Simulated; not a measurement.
Si: single-point calculation

Si (slab, 5 atoms in the cell), computed with DFT, PBE, plane waves, PAW, PAW set soft_1, spin-polarised.

The structure derives from an entry of the Crystallography Open Database. Figures and captions count atoms from 1; the log counts them from 0 in places.

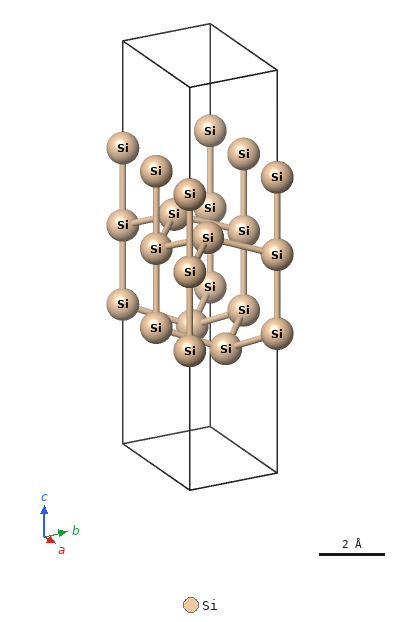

Fig. 1: The input geometry (ball-and-stick view of the 2 × 1 repeat of the cell, with the vacuum cut short, seen slightly off an axis). An atom can appear more than once, as a periodic image.

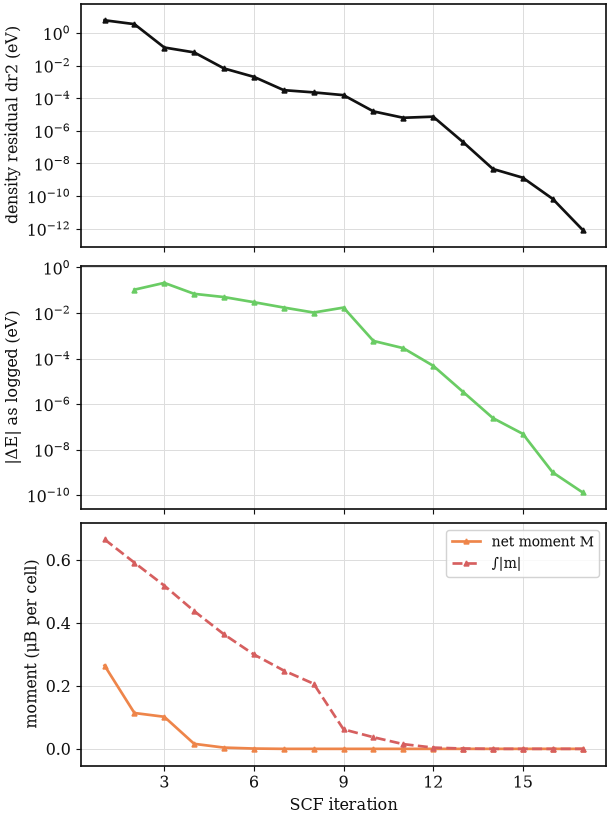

Fig. 2: Convergence of the self-consistent field: density residual dr2, size of the energy change and magnetic moment against the SCF iteration. The residual falls almost steadily, with no more than small rises. The net moment goes from 0.3 to 0.0 μB per cell, and ∫|m| falls to zero.

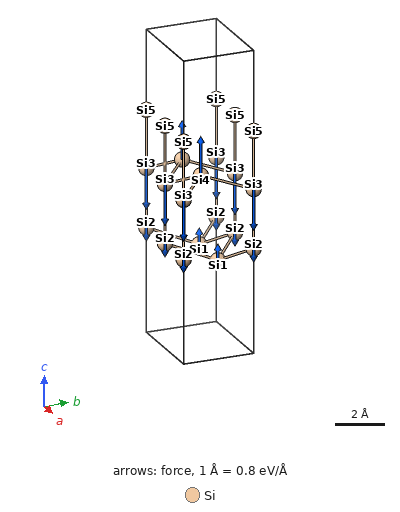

Fig. 3: Forces on the atoms as blue arrows (ball-and-stick view of the 2 × 1 repeat of the cell, with the vacuum cut short, seen slightly off an axis; atoms are numbered from 1 in the order of the input). The largest act on Si3 (1.42 eV/Å); Si4 (1.34 eV/Å); Si1 (0.58 eV/Å); Si2 (0.49 eV/Å). The geometry is not a stationary point of this energy.

The input that produced these results follows, with the program's output.

Input:
```yaml
crystal:
  lattice:
    - [3.8675355481, 0.0, 0.0]
    - [-1.9337677741, 3.3493840347, 0.0]
    - [0.0, 0.0, 19.4372968034]
  atoms:
    - { symbol: Si, position: [0.3333333333, 0.6666666667, 0.2057899326] }
    - { symbol: Si, position: [0.0, 0.0, 0.2464055283] }
    - { symbol: Si, position: [0.0, 0.0, 0.3748662348] }
    - { symbol: Si, position: [0.6666666667, 0.3333333333, 0.4083539436] }
    - { symbol: Si, position: [1.0, 1.0, 0.5005327628], spin: 2.0 }
  symmetry: { detect: false }
kpoints:
  mp_grid: { grid: [9, 9, 1] }
hamiltonian:
  xc: pbe
  pseudopotentials: { kind: paw, paw: { folder: soft_1 } }
scf:
  occupations: { method: gaussian, width: 0.05 }
output:
  forces: true
  eigenvalues: true
magnetization:
  spin_polarized: true
efield:
  axis: 3
  dipole_correction: true
  ramp_width: 0.04
accuracy: high
```

Command:
```bash
dft run input.yaml --threads 1 --pin off --max-ram 3072MiB --backend cpu --events-out ev --progress --plain --runs-dir out
```

The program's output:
```
Engine: dft, aarch64-unknown-linux-gnu
Pseudopotentials: kind: paw
Pseudopotential: Si, paw, valence charge 4, recommended cutoff 420 eV (normal), [file]
Functional definition: PBE
  parameter kappa = 0.804
  parameter beta = 0.06672455060314922
  exchange = pbe_x(kappa = kappa, mu = beta*pi^2/3)
  correlation = pbe_c(beta = beta)
Crystal: 5 atoms, lattice volume = 251.788 Å³
Basis set: ecut = 420 eV, 4949 PW (Γ), exchange–correlation on 60×60×300 points (8 copies of the dense FFT grid, shifted against one another)
Bands: 16, of which v1, the nominal top of the filled ones, is band 10 counted from 1 (9 counted from 0)
Symmetry: 1 space group operations
k-points: 41 of 81 (time reversal used)
Non-local potential: Si, projectors of the file, l = 0: 2, l = 1: 2, l = 2: 1
PAW form: soft (Blöchl's): semilocal exchange-correlation on the pseudo side does not see the compensation charge
PAW one-centre angular grid: Si, 110 points (default); XC on 64 Gauss nodes
Initial density: superposition of atomic densities (neutral atoms: chi_scale 0, normalization atom)
Starting moments: Σ|m| = 2 μB on 1 of 5 sites
Initial wavefunctions: pseudopotential atomic-orbital guess
Functional: x = pbe(κ = 0.804, μ = 0.2195149727645171), c = pbe(β = 0.06672455060314922)
SCF iter   1: F=—  HF=-3175.731548 eV  |F-HF|=—  |Δ(HF+E_count)|=         —  Δρ=1.75e-2 (↑1.75e-2 ↓1.39e-2)  dr2=5.92e0  dr2_m=2.48e-1  M=0.265 μB ∫|m|=0.666 μB  β_m=0.30  ethr=3.10e-3  p=0.000 e·Å  D=1.09e-7 V/Å  ΔV_dip=-0.00 eV  dr2_dipole=2.07e0  V_vac-E_F(+/−)=5.92/5.92 eV  ⟨swp⟩=10.8  Hψ=12078  notcnv=0
efield: sawtooth ramp at fractional position 0.8332 (placed from the atoms, in the widest stretch of the axis that holds none; the zero of the levels goes with the place), width 0.0400; the density the first Hamiltonian is built on has a dipole p = 0.000 e·Å; the dipole correction subtracts the counter field D = 1.09e-7 V/Å, which shifts the + side's vacuum level by -0.00 eV against the − side's; the planar-averaged density in the ramp window peaks in size at 1.6e-7 e/Å³
preconditioner: auto → LDOS  [metal: Δε(μ)=0.030 eV  Ē_g=7.518 eV  σ=0.050 eV  W_gap=0.32  n_scr=10 (ndim 8)  ℏωp=10.5 eV  f_vac=0.473  D(μ)=3.90/eV (n_scr^D=10)]
spin=Collinear: LDOS preconditioning applied to the charge; magnetization (m = ρ↑ − ρ↓) channel mixes plain (no charge-response kernel on spin).
SCF iter   2: F=—  HF=-3175.625919 eV  |F-HF|=—  |Δ(HF+E_count)|=   1.06e-1  Δρ=1.30e-2 (↑1.30e-2 ↓1.00e-2)  dr2=3.43e0  dr2_m=1.47e-1  M=0.114 μB ∫|m|=0.592 μB  β_m=0.30  ethr=3.10e-3  p=0.015 e·Å  D=1.10e-2 V/Å  ΔV_dip=-0.21 eV  dr2_dipole=1.20e0  V_vac-E_F(+/−)=5.52/5.73 eV  ⟨swp⟩=1.5  Hψ=2034  notcnv=0  defer=25  κ⁻¹=1.0e0(r=1)
SCF iter   3: F=—  HF=-3175.415280 eV  |F-HF|=—  |Δ(HF+E_count)|=   2.11e-1  Δρ=6.88e-3 (↑6.88e-3 ↓6.56e-3)  dr2=1.27e-1  dr2_m=7.73e-2  M=0.102 μB ∫|m|=0.519 μB  β_m=0.30  ethr=3.10e-3  p=0.058 e·Å  D=4.15e-2 V/Å  ΔV_dip=-0.81 eV  dr2_dipole=9.49e-5  V_vac-E_F(+/−)=4.36/5.17 eV  ⟨swp⟩=3.7  Hψ=3385  notcnv=0  defer=53  κ⁻¹=1.6e-3(r=2)
SCF iter   4: F=—  HF=-3175.484899 eV  |F-HF|=—  |Δ(HF+E_count)|=   6.96e-2  Δρ=5.09e-3 (↑5.09e-3 ↓4.40e-3)  dr2=6.36e-2  dr2_m=4.89e-2  M=0.016 μB ∫|m|=0.438 μB  β_m=0.30  ethr=6.35e-4  p=0.048 e·Å  D=3.43e-2 V/Å  ΔV_dip=-0.67 eV  dr2_dipole=2.27e-2  V_vac-E_F(+/−)=4.51/5.18 eV  ⟨swp⟩=3.3  Hψ=2880  notcnv=0  defer=110  κ⁻¹=1.0e-3(r=3)
SCF iter   5: F=—  HF=-3175.535081 eV  |F-HF|=—  |Δ(HF+E_count)|=   5.02e-2  Δρ=3.69e-3 (↑3.69e-3 ↓3.50e-3)  dr2=6.61e-3  dr2_m=2.83e-2  M=0.004 μB ∫|m|=0.364 μB  β_m=0.30  ethr=3.18e-4  p=0.049 e·Å  D=3.50e-2 V/Å  ΔV_dip=-0.68 eV  dr2_dipole=5.51e-4  V_vac-E_F(+/−)=4.42/5.10 eV  ⟨swp⟩=2.2  Hψ=1553  notcnv=0  defer=113  κ⁻¹=5.4e-4(r=4)
SCF iter   6: F=—  HF=-3175.564972 eV  |F-HF|=—  |Δ(HF+E_count)|=   2.99e-2  Δρ=2.76e-3 (↑2.76e-3 ↓2.63e-3)  dr2=2.02e-3  dr2_m=1.66e-2  M=0.001 μB ∫|m|=0.300 μB  β_m=0.30  ethr=3.31e-5  p=0.046 e·Å  D=3.30e-2 V/Å  ΔV_dip=-0.64 eV  dr2_dipole=2.00e-4  V_vac-E_F(+/−)=4.45/5.09 eV  ⟨swp⟩=2.6  Hψ=1988  notcnv=0  defer=113  κ⁻¹=9.8e-6(r=5)
SCF iter   7: F=—  HF=-3175.582415 eV  |F-HF|=—  |Δ(HF+E_count)|=   1.74e-2  Δρ=2.08e-3 (↑2.05e-3 ↓2.08e-3)  dr2=3.09e-4  dr2_m=9.83e-3  M=0.000 μB ∫|m|=0.249 μB  β_m=0.30  ethr=1.01e-5  p=0.044 e·Å  D=3.13e-2 V/Å  ΔV_dip=-0.61 eV  dr2_dipole=1.45e-4  V_vac-E_F(+/−)=4.44/5.05 eV  ⟨swp⟩=2.6  Hψ=1999  notcnv=0  defer=113
Mixer restart at iter 7: flushing history
spin-set hold released at iteration 7 (site moments contracting): the magnetisation degrees of freedom join the quasi-Newton model from the next iteration; the mixer history was flushed
SCF iter   8: F=—  HF=-3175.592941 eV  |F-HF|=—  |Δ(HF+E_count)|=   1.05e-2  Δρ=1.62e-3 (↑1.59e-3 ↓1.62e-3)  dr2=2.26e-4  dr2_m=5.92e-3  M=0.000 μB ∫|m|=0.207 μB  β_m=0.63  ethr=1.54e-6  p=0.043 e·Å  D=3.09e-2 V/Å  ΔV_dip=-0.60 eV  dr2_dipole=1.27e-4  V_vac-E_F(+/−)=4.44/5.04 eV  ⟨swp⟩=2.2  Hψ=2193  notcnv=0  defer=113
density mixer auto → msr1: a metal under ldos (density of states about μ 0.86 of a free-electron gas's, 10 screened modes)
SCF iter   9: F=—  HF=-3175.610236 eV  |F-HF|=—  |Δ(HF+E_count)|=   1.73e-2  Δρ=2.90e-4 (↑2.90e-4 ↓2.43e-4)  dr2=1.53e-4  dr2_m=1.63e-4  M=-0.000 μB ∫|m|=0.062 μB  β_m=0.82  ethr=1.13e-6  p=0.041 e·Å  D=2.92e-2 V/Å  ΔV_dip=-0.57 eV  dr2_dipole=1.02e-4  V_vac-E_F(+/−)=4.44/5.01 eV  ⟨swp⟩=3.1  Hψ=3345  notcnv=0  defer=113
SCF iter  10: F=—  HF=-3175.610830 eV  |F-HF|=—  |Δ(HF+E_count)|=   5.94e-4  Δρ=1.55e-4 (↑1.44e-4 ↓1.55e-4)  dr2=1.55e-5  dr2_m=5.11e-5  M=-0.000 μB ∫|m|=0.037 μB  β_m=0.91  ethr=7.65e-7  p=0.042 e·Å  D=2.99e-2 V/Å  ΔV_dip=-0.58 eV  dr2_dipole=9.26e-6  V_vac-E_F(+/−)=4.43/5.01 eV  ⟨swp⟩=2.1  Hψ=2350  notcnv=0  defer=107
SCF iter  11: F=—  HF=-3175.611117 eV  |F-HF|=—  |Δ(HF+E_count)|=   2.86e-4  Δρ=6.33e-5 (↑5.96e-5 ↓6.33e-5)  dr2=6.29e-6  dr2_m=8.28e-6  M=-0.000 μB ∫|m|=0.015 μB  β_m=0.96  ethr=7.77e-8  p=0.041 e·Å  D=2.98e-2 V/Å  ΔV_dip=-0.58 eV  dr2_dipole=4.91e-7  V_vac-E_F(+/−)=4.44/5.01 eV  ⟨swp⟩=3.3  Hψ=2950  notcnv=0  defer=109
SCF iter  12: F=—  HF=-3175.611165 eV  |F-HF|=—  |Δ(HF+E_count)|=   4.82e-5  Δρ=2.09e-5 (↑2.09e-5 ↓2.09e-5)  dr2=7.35e-6  dr2_m=7.51e-7  M=-0.000 μB ∫|m|=0.004 μB  β_m=0.86  ethr=3.14e-8  p=0.042 e·Å  D=2.98e-2 V/Å  ΔV_dip=-0.58 eV  dr2_dipole=1.00e-6  V_vac-E_F(+/−)=4.43/5.01 eV  ⟨swp⟩=3.3  Hψ=2659  notcnv=0  defer=109
SCF iter  13: F=—  HF=-3175.611168 eV  |F-HF|=—  |Δ(HF+E_count)|=   3.44e-6  Δρ=5.84e-6 (↑5.48e-6 ↓5.84e-6)  dr2=2.04e-7  dr2_m=6.25e-8  M=-0.000 μB ∫|m|=0.001 μB  β_m=0.83  ethr=3.14e-8  p=0.041 e·Å  D=2.98e-2 V/Å  ΔV_dip=-0.58 eV  dr2_dipole=6.61e-8  V_vac-E_F(+/−)=4.44/5.01 eV  ⟨swp⟩=2.0  Hψ=1917  notcnv=0  defer=109
SCF iter  14: F=—  HF=-3175.611168 eV  |F-HF|=—  |Δ(HF+E_count)|=   2.42e-7  Δρ=2.36e-6 (↑2.23e-6 ↓2.36e-6)  dr2=4.59e-9  dr2_m=1.17e-8  M=-0.000 μB ∫|m|=0.000 μB  β_m=0.91  ethr=5.00e-10  p=0.041 e·Å  D=2.98e-2 V/Å  ΔV_dip=-0.58 eV  dr2_dipole=2.43e-11  V_vac-E_F(+/−)=4.44/5.01 eV  ⟨swp⟩=17.0  Hψ=8956  notcnv=0
SCF iter  15: F=—  HF=-3175.611169 eV  |F-HF|=—  |Δ(HF+E_count)|=   4.92e-8  Δρ=5.09e-7 (↑5.09e-7 ↓3.69e-7)  dr2=1.34e-9  dr2_m=3.65e-10  M=-0.000 μB ∫|m|=0.000 μB  β_m=0.89  ethr=2.29e-11  p=0.041 e·Å  D=2.98e-2 V/Å  ΔV_dip=-0.58 eV  dr2_dipole=3.38e-10  V_vac-E_F(+/−)=4.44/5.01 eV  ⟨swp⟩=4.2  Hψ=4117  notcnv=0
SCF iter  16: F=—  HF=-3175.611169 eV  |F-HF|=—  |Δ(HF+E_count)|=  9.99e-10  Δρ=1.23e-7 (↑1.03e-7 ↓1.23e-7)  dr2=6.77e-11  dr2_m=2.63e-11  M=0.000 μB ∫|m|=0.000 μB  β_m=0.91  ethr=6.68e-12  p=0.041 e·Å  D=2.98e-2 V/Å  ΔV_dip=-0.58 eV  dr2_dipole=2.67e-11  V_vac-E_F(+/−)=4.44/5.01 eV  ⟨swp⟩=3.0  Hψ=3280  notcnv=0
SCF iter  17: F=-3175.611169 eV  HF=-3175.611169 eV  |F-HF|=9.09e-13  |Δ(HF+E_count)|=  1.32e-10  Δρ=2.69e-8 (↑2.69e-8 ↓2.69e-8)  dr2=8.65e-13  dr2_m=1.62e-12  M=-0.000 μB ∫|m|=0.000 μB  ethr=1.00e-12  p=0.041 e·Å  D=2.98e-2 V/Å  ΔV_dip=-0.58 eV  dr2_dipole=3.10e-13  V_vac-E_F(+/−)=4.44/5.01 eV  ⟨swp⟩=2.0  Hψ=2451  notcnv=0
SCF 1 converged in 17 iterations: F = -3175.611169 eV  dr2 = 8.65e-13
  greatest PAW one-centre occupation: 0.737 electrons in one spin orbital (limit 2), on the Si atom at site 4 (counted from 0), in its partial waves of l = 0
WARN: the starting moments were not kept: the SCF closed with an absolute magnetisation of 3.6e-6 μB, where they sum to 2 μB in size (1 site). That is at most 0.1 of that sum. Measured as dr2_m measures the in/out step, that magnetisation stands 9.6e-13 eV from none, at or under the dr2_threshold of 1.0e-7 eV: it is no larger than a step whose dr2_m would equal this threshold. The system may hold no moment; this SCF shows only that its start led to no more than that. To try another start: raise the starting moments (crystal.atoms[].spin, magnetization.per_species, magnetization.initial_magnetization, or on a non-collinear deck that types none of these the spinor_matrix: blocks that start its atoms; where the total moment is fixed, keep their sum and leave initial_magnetization as it is; typed ones take the place of any that the run laid by itself, positive ones on a crystal's lanthanoids without a Hubbard term where scf.initial_density.shell_occupations: [] is typed) or, if the notice of its spin-set hold's release reads "site moments contracting" or "site moments show no strong build", lengthen the hold (scf.mixing.spin_hold: { on: { confirm: 4 } }). Each may lead to a state that holds a moment. A second SCF, from the converged charge density, with the starting moments and any scf.initial_density.shell_occupations laid on it anew, would have followed, and was not run: the deck does not ask for one (magnetization.retry_lost_moments is false, the default). To let it run, set magnetization.retry_lost_moments: true and run the deck again, where that key's refused combinations let it; where memory then withholds it, that run's warning says so.
SCF converged after 17 iterations
Magnetization: -0.0000 μB (10.0000 up, 10.0000 down)
Absolute magnetization: 0.0000 μB (∫|ρ↑−ρ↓|, with the PAW one-centre terms)
Spin contamination: 0.0000 ħ² per cell (⟨S²⟩ above its minimum at these occupations)
Per-site moments (μB) at R_I (Å): [(-1.0609653219967384e-7, 0.9769535175345103), (1.0078170815137835e-8, 0.9769535175345103), (-1.0825889673502378e-7, 0.9594175624020861), (1.8045251702658114e-7, 0.9594175624020861), (-1.0907622958480207e-8, 1.0075797612328712)]
Free energy (F): -3175.611169 eV
Harris-Foulkes:  -3175.611169 eV  (|F-HF|=9.09e-13)
Internal energy: -3175.611167 eV  (E = F + TS)
E sigma→0 (E₀):  -3175.611168 eV
Entropy (-TS):   -0.000002 eV (-0.000 meV/atom)
Fermi energy:    -0.244657 eV
Dipole field:    D = 0.029777 V/Å  (p = 0.041434 e·Å, saw-weighted, corrected)
Work function:   Φ+ = 4.4358 eV   Φ− = 5.0146 eV
Levels:          The Fermi level and band energies are counted from a zero that moves with the ramp; work functions are not
--- Per-component energies (eV) ---
  E_band       = -104.666470
  E_kinetic    = 194.346584
  E_local      = -3519.378841  (includes V_loc(G=0)·N_el)
  E_nonlocal   = 113.143584
  E_hartree    = 1672.989544
  E_xc         = -278.153720
  E_vxc        = -232.882255  (∫ρ·V_xc dr)
  E_paw        = -2555.723708  (= ΣΔE_a)
  E_vpaw       = -5.945197  (= ΣTr[D̂ρ^β])
  E_aug_tail   = 0.000206  (compensation charges beyond the density's cutoff)
  E_efield     = 0.000617  (sawtooth field / dipole correction)
  E_vefield    = 0.070361  (∫n·V_field dr)
  E_ewald      = 1197.164567
  E_smearing   = -0.000002  (= −TS)
  E_closure    = -0.000000  (closes the sum)
  Σ components = -3175.611169   (vs F -3175.611169, Δ=0.00e0)
--- Forces (eV/Å), atoms counted from 1 ---
  atom   1  Si     0.00000000     0.00000003     0.57527680
  atom   2  Si    -0.00000000    -0.00000003    -0.49037453
  atom   3  Si     0.00000000    -0.00000003    -1.42243290
  atom   4  Si    -0.00000001     0.00000003     1.33689779
  atom   5  Si     0.00000000    -0.00000000     0.00063225
  max |Σ_I F_I| component: 5.81e-7 eV/Å
--- Band table (eV; the first three rows and the last of 82) ---
  k-point 0 ↑: bands = ["-12.7514", "-10.7065", "-7.9542", "-4.7734", "-2.3980", "-2.3980", "-1.9450", "-0.6332", "-0.5641", "-0.5641", "1.0686", "1.6859", "1.6859", "2.2721", "2.3755", "2.3755"]
  k-point 1 ↑: bands = ["-12.6114", "-10.5655", "-7.8317", "-4.7656", "-3.5612", "-2.6536", "-1.9348", "-1.4578", "-0.8079", "0.1578", "0.6955", "1.5502", "1.9134", "2.2356", "2.4911", "2.7437"]
  k-point 2 ↑: bands = ["-12.1991", "-10.1496", "-7.4880", "-5.6265", "-4.3389", "-3.1510", "-3.1487", "-1.4581", "-1.2946", "-0.5355", "0.0848", "1.5522", "1.6666", "2.1831", "3.3317", "3.5783"]
  k-point 40 ↓: bands = ["-11.0809", "-9.0161", "-7.9261", "-6.7372", "-5.7308", "-4.3235", "-3.1676", "-2.7813", "-2.3012", "-0.5404", "0.1477", "0.4554", "1.3713", "2.2969", "2.8716", "4.1477"]
```

Key numbers:

- outcome: converged
- electrons treated: 20
- free energy: −3175.6112 eV
- Fermi energy: −0.245 eV
- gap on the k-point mesh: none (metallic)
- net moment of the cell: 0.00 μB
- integrated absolute moment: 0.00 μB
- largest force (length of the vector): 1.422 eV/Å
- hardware: 1 thread of Arm Neoverse V1, 24 GiB of memory available, shared host
- wall time: 64 s
- peak memory: 0.6 GiB

Notes:

Settings chosen away from the usual ones: accuracy set to high; crystal.symmetry set to {"detect": false}; basis.ecutwfc removed. Warnings of the run: some starting moments were not kept.
